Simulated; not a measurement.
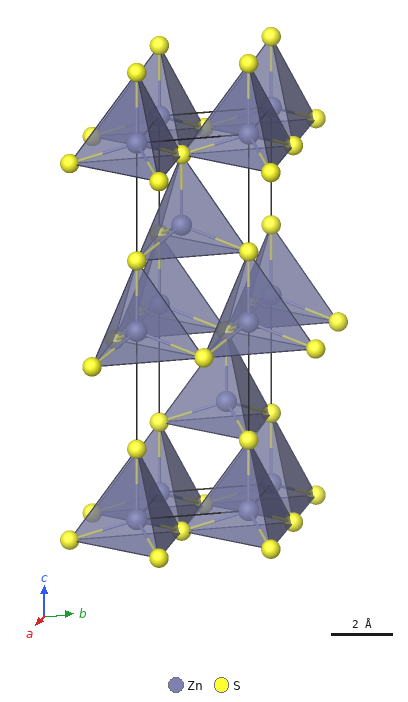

*The structure as given in the input (polyhedral view of the cell of the calculation, seen slightly off an axis; polyhedra are completed across the faces of the cell).*

## ZnS: single-point calculation

System: ZnS (P6₃mc, 8 atoms in the cell).
Method: DFT, PBE, plane waves, PAW, no spin polarisation.

The structure derives from an entry of the Crystallography Open Database.

Input file:
```yaml
crystal:
  lattice:
    - [3.8834370184, 0.0, 0.0]
    - [-1.9417185092, 3.3631551119, 0.0]
    - [0.0, 0.0, 12.7109675816]
  atoms:
    - { symbol: Zn, position: [0.0, 0.0, 0.0001143893] }
    - { symbol: Zn, position: [0.0, 0.0, 0.5001143893] }
    - { symbol: Zn, position: [0.3333333333, 0.6666666667, 0.2500706165] }
    - { symbol: Zn, position: [0.6666666667, 0.3333333333, 0.7500706165] }
    - { symbol: S, position: [0.0, 0.0, 0.1872361453] }
    - { symbol: S, position: [0.0, 0.0, 0.6872361453] }
    - { symbol: S, position: [0.3333333333, 0.6666666667, 0.437578849] }
    - { symbol: S, position: [0.6666666667, 0.3333333333, 0.937578849] }
basis:
  ecutwfc: 500
kpoints:
  mp_grid: { grid: [4, 4, 1] }
hamiltonian:
  xc: pbe
scf:
  occupations: { method: gaussian, width: 0.02 }
output:
  forces: true
  eigenvalues: true
  stress: true
```

Run on 2 threads of Arm Neoverse V1, 24 GiB of memory available, shared host.

Command:
```bash
dft run input.yaml --threads 2 --pin off --max-ram 5120MiB --backend cpu --events-out ev --progress --plain --runs-dir out
```

Output:
```
Engine: dft, aarch64-unknown-linux-gnu
Pseudopotentials: kind: paw
Pseudopotential: Zn, paw, valence charge 12, recommended cutoff 420 eV (normal), Zn.paw
Pseudopotential: S, paw, valence charge 6, recommended cutoff 420 eV (normal), S.paw
Functional definition: PBE
  parameter kappa = 0.804
  parameter beta = 0.06672455060314922
  exchange = pbe_x(kappa = kappa, mu = beta*pi^2/3)
  correlation = pbe_c(beta = beta)
Crystal: 8 atoms, lattice volume = 166.013 Å³
Basis set: ecut = 500 eV, 4169 PW (Γ), exchange–correlation on 60×60×192 points (8 copies of the dense FFT grid, shifted against one another)
Bands: 44, of which v1, the nominal top of the filled ones, is band 36 counted from 1 (35 counted from 0)
Symmetry: 12 space group operations
Space group: P63mc (ITA 186), of the structure as read, at distance tolerance 5.5e-5 Å
k-points: 4 of 16
Non-local potential: Zn, projectors of the file, l = 0: 2, l = 1: 2, l = 2: 3, l = 3: 1
Non-local potential: S, projectors of the file, l = 0: 2, l = 1: 2, l = 2: 2
PAW form: soft (Blöchl's): semilocal exchange-correlation on the pseudo side does not see the compensation charge
PAW one-centre angular grid: Zn, 590 points (default); XC on 64 Gauss nodes
PAW one-centre angular grid: S, 110 points (default); XC on 64 Gauss nodes
Initial density: superposition of atomic densities (neutral atoms: chi_scale 0, normalization atom), corrected by the library's trained network
Initial wavefunctions: pseudopotential atomic-orbital guess
Functional: x = pbe(κ = 0.804, μ = 0.2195149727645171), c = pbe(β = 0.06672455060314922)
SCF iter   1: F=—  HF=-16890.799371 eV  |F-HF|=—  |Δ(HF+E_count)|=         —  Δρ=6.03e-4  dr2=3.81e-4  ethr=1.77e-3  ⟨swp⟩=10.0  Hψ=827  notcnv=0
preconditioner: auto → Resta (q_TF=auto, 2.374 Å⁻¹)  ε∞=6.5  [insulator: Δε(μ)=1.918 eV  Ē_g=10.435 eV  σ=0.020 eV  W_gap=1.00  n_scr=38 (ndim 8)  ℏωp=24.5 eV  f_vac=0.042  D(μ)=0.00/eV (n_scr^D=0)  ε∞_Penn≈6.5]
SCF iter   2: F=—  HF=-16890.801511 eV  |F-HF|=—  |Δ(HF+E_count)|=   2.14e-3  Δρ=3.85e-4  dr2=1.96e-4  ethr=5.29e-7  ⟨swp⟩=3.0  Hψ=469  notcnv=0  defer=4
SCF iter   3: F=—  HF=-16890.801638 eV  |F-HF|=—  |Δ(HF+E_count)|=   1.27e-4  Δρ=9.42e-5  dr2=2.08e-5  ethr=2.72e-7  ⟨swp⟩=3.0  Hψ=321  notcnv=0  defer=2
automatic band count: iteration 3 solves 43 bands in place of 44: the levels show a gap, and the empty bands left out lie too high to hold charge; the band table lists the bands solved (type scf.n_extra_bands for more)
SCF iter   4: F=—  HF=-16890.801637 eV  |F-HF|=—  |Δ(HF+E_count)|=   1.38e-7  Δρ=6.00e-5  dr2=7.00e-6  ethr=2.89e-8  ⟨swp⟩=2.0  Hψ=295  notcnv=0  defer=2
SCF iter   5: F=—  HF=-16890.801636 eV  |F-HF|=—  |Δ(HF+E_count)|=   1.40e-6  Δρ=3.27e-5  dr2=2.30e-6  ethr=9.73e-9  ⟨swp⟩=2.0  Hψ=289  notcnv=0  defer=2
SCF iter   6: F=—  HF=-16890.801636 eV  |F-HF|=—  |Δ(HF+E_count)|=   3.96e-7  Δρ=1.30e-5  dr2=4.64e-7  ethr=3.20e-9  ⟨swp⟩=3.0  Hψ=343  notcnv=0  defer=2
SCF iter   7: F=-16890.801636 eV  HF=-16890.801637 eV  |F-HF|=1.03e-7  |Δ(HF+E_count)|=   8.69e-8  Δρ=7.69e-6  dr2=8.34e-8  ethr=1.39e-10  ⟨swp⟩=6.2  Hψ=822  notcnv=0
SCF 1 converged in 7 iterations: F = -16890.801636 eV  dr2 = 8.34e-8
  greatest PAW one-centre occupation: 0.984 electrons in one spin orbital (limit 2), on the Zn atom at site 1 (counted from 0), in its partial waves of l = 2
SCF converged after 7 iterations
Free energy (F): -16890.801636 eV
Harris-Foulkes:  -16890.801637 eV  (|F-HF|=1.03e-7)
Internal energy: -16890.801636 eV  (E = F + TS)
E sigma→0 (E₀):  -16890.801636 eV
Fermi energy:    6.129487 eV
--- Per-component energies (eV) ---
  E_band       = -13.683808
  E_kinetic    = 948.694343
  E_local      = -8303.311991  (includes V_loc(G=0)·N_el)
  E_nonlocal   = 2574.474854
  E_hartree    = 3468.775707
  E_xc         = -934.825518
  E_vxc        = -554.491271  (∫ρ·V_xc dr)
  E_paw        = -9717.943038  (= ΣΔE_a)
  E_vpaw       = -1616.591290  (= ΣTr[D̂ρ^β])
  E_aug_tail   = -0.000225  (compensation charges beyond the density's cutoff)
  E_ewald      = -4926.665769
  E_smearing   = -0.000000  (= −TS)
  E_closure    = -0.000000  (closes the sum)
  Σ components = -16890.801636   (vs F -16890.801636, Δ=0.00e0)
--- Forces (eV/Å), atoms counted from 1 ---
  atom   1  Zn     0.00000000     0.00000000     0.01345321
  atom   2  Zn     0.00000000    -0.00000000     0.01345321
  atom   3  Zn     0.00000000     0.00000000     0.00681858
  atom   4  Zn     0.00000000    -0.00000000     0.00681858
  atom   5  S      0.00000000    -0.00000000    -0.01359623
  atom   6  S      0.00000000     0.00000000    -0.01359623
  atom   7  S      0.00000000     0.00000000    -0.00668047
  atom   8  S      0.00000000    -0.00000000    -0.00668047
  max |Σ_I F_I| component: 9.79e-6 eV/Å
--- Stress (GPa, compression-positive) ---
       -1.609884       0.000000      -0.000000
        0.000000      -1.609884       0.000000
       -0.000000       0.000000      -1.990413
  P = ⅓ Tr σ = -1.7367 GPa (-17.367 kbar)
--- Band table (eV) ---
  k-point 0: bands = ["-7.6431", "-7.2601", "-7.2535", "-6.8018", "-1.0018", "-0.9953", "-0.9953", "-0.9592", "-0.9592", "-0.9570", "-0.9428", "-0.9398", "-0.9398", "-0.9064", "-0.9064", "-0.5806", "-0.5806", "-0.5742", "-0.5742", "-0.5486", "-0.5486", "-0.5346", "-0.5346", "-0.3814", "0.1838", "2.4237", "2.4426", "4.3618", "4.3618", "4.7352", "4.7352", "4.7475", "4.7475", "5.1323", "5.1698", "5.1698", "7.0891", "8.2616", "8.4086", "8.6324", "11.5138", "11.5138", "11.6340"]
  k-point 1: bands = ["-7.2924", "-6.9818", "-6.9750", "-6.6287", "-1.0029", "-0.9757", "-0.9378", "-0.9370", "-0.9300", "-0.8827", "-0.8816", "-0.8687", "-0.8638", "-0.8207", "-0.8107", "-0.6090", "-0.6045", "-0.5835", "-0.5673", "-0.5563", "-0.5466", "-0.5355", "-0.5186", "-0.3084", "0.6333", "1.8512", "1.9334", "2.5963", "2.8885", "3.5031", "3.6795", "3.6825", "4.1800", "4.1827", "4.6627", "4.7619", "8.6739", "9.2917", "9.3767", "9.7900", "10.2771", "10.5871", "11.4663"]
  k-point 2: bands = ["-6.8072", "-6.6676", "-6.6625", "-6.5207", "-1.0011", "-0.9264", "-0.8973", "-0.8865", "-0.8845", "-0.8130", "-0.7985", "-0.7405", "-0.7120", "-0.6937", "-0.6924", "-0.5710", "-0.5395", "-0.5297", "-0.5250", "-0.4993", "-0.4122", "-0.4106", "-0.3683", "-0.3673", "0.2917", "0.5640", "0.9123", "1.1129", "2.4626", "2.9304", "3.1235", "3.6959", "3.7016", "3.7108", "4.1490", "4.3669", "8.4238", "8.5495", "8.9384", "9.4970", "9.9966", "10.6567", "11.3875"]
  k-point 3: bands = ["-6.8258", "-6.6705", "-6.6645", "-6.5143", "-0.9354", "-0.9113", "-0.8879", "-0.8577", "-0.8478", "-0.8186", "-0.7791", "-0.7735", "-0.7371", "-0.7192", "-0.6809", "-0.6221", "-0.5974", "-0.5743", "-0.5618", "-0.5251", "-0.4974", "-0.4119", "-0.3927", "-0.2130", "0.7810", "0.8552", "1.0006", "1.4518", "2.3542", "2.4357", "2.7157", "3.1645", "3.4381", "3.6030", "3.8491", "3.9933", "9.4301", "9.6735", "10.0784", "10.5462", "10.7747", "10.8796", "11.2147"]
```

Summary:

| quantity | value |
| --- | --- |
| outcome | converged |
| space group (tolerance 0.01 Å) | P6₃mc (186) |
| electrons treated | 72 |
| free energy | −16890.8016 eV |
| Fermi energy | 6.129 eV |
| gap on the k-point mesh | 1.92 eV |
| pressure | −1.74 GPa |
| largest force (length of the vector) | 0.014 eV/Å |
| wall time | 1.9 s (CPU time 3.6 s) |
| peak memory | 0.4 GiB |

Settings chosen away from the usual ones: hamiltonian.xc set to pbe (from r2scan); kpoints.mp_grid.grid set to [4, 4, 1] (from [6, 6, 2]). These settings are looser than, or depart from, a standard set-up, so the numbers are not reference values for this system.
